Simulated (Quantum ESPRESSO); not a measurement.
# Infrared lines of CdS

Hawleyite (CdS, space group F4̄3m, No. 216), with a = 5.762 Å. Zone-centre modes computed with LDA in Quantum ESPRESSO, at the computed lattice constants. Each line is drawn with a width of 6 cm⁻¹, chosen for the plot; the lines are those of transverse modes, and the longitudinal ones of polar modes lie higher.

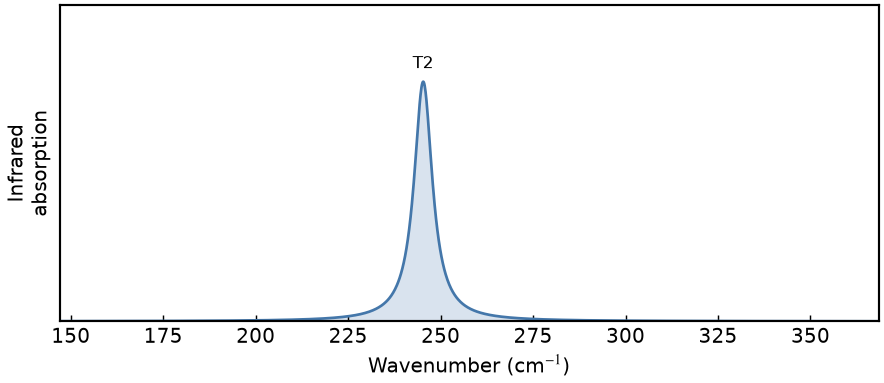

With two atoms in the primitive cell there are 3 optical modes. The two transverse ones lie at 245.3 cm⁻¹; the longitudinal one is lifted by its electric field.

Measured cost of this study's runs, whether or not they are used above (LDA, CdS, 2 atoms, k-mesh 8×8×8, cutoff 40 Ry), on shared hosts:

| program | run | q-mesh | hardware | wall time |
| --- | --- | --- | --- | --- |
| Quantum ESPRESSO's pw.x | SCF | – | 4 MPI ranks of Arm Neoverse V2 | 4.2 s |
| Quantum ESPRESSO's ph.x | phonons by linear response | 2×2×2 | 4 MPI ranks of Arm Neoverse V2 | 3.2 min |
| Quantum ESPRESSO's dynmat.x | zone-centre modes, IR and Raman | – | 1 thread of Arm Neoverse V2 | 0.45 s |

Each time is that of one step. Some steps read the files of earlier runs, which need not all be listed here.

[This study's Quantum ESPRESSO runs used version 7.5.]
